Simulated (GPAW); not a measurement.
# Optical response of NaH

NaH in the cubic space group Fm3̄m, a = 4.880 Å. GPAW computed the response with LDA, with local fields in the random-phase approximation (RPA), on a mesh of 14 × 14 × 14 k-points, with Lorentzian lines of 0.20 eV full width, widened afterwards by a Gaussian of 0.48 eV to dampen the ripples of the k-mesh.

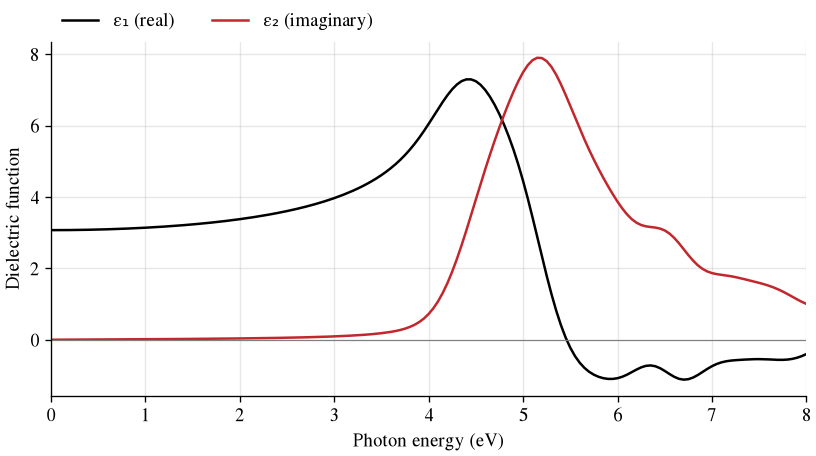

**What refractive index does the plot give for light well below the gap?** √3.07 = 1.75.

**At which photon energy is ε₂ largest?** At 5.2 eV.

Small bumps, above all near the onset, can be left over from the k-mesh. No excitons are included, and in a crystal with so wide a gap they dominate the measured onset. The smallest gap of all, 3.37 eV on the mesh, is indirect; the weak absorption that sets in there needs phonons and is missing here. LDA as a rule gives too small gaps, so direct absorption probably starts at a higher energy in the real crystal.

Wall times in the study that this comes from, which may hold more runs than are used here (GPAW, LDA, NaH, 2 atoms, cutoff 500 eV), all on 1 thread of Arm Neoverse V1, shared host:

| run | k-mesh | local-field cutoff | wall time |
| --- | --- | --- | --- |
| SCF | 8×8×8 | – | 4.2 s |
| states at fixed density | 14×14×14 | – | 32 s |
| dielectric function | 14×14×14 | 30 eV | 5.4 s |

Each time is that of one step. Some steps read the files of earlier runs, which need not all be listed here.
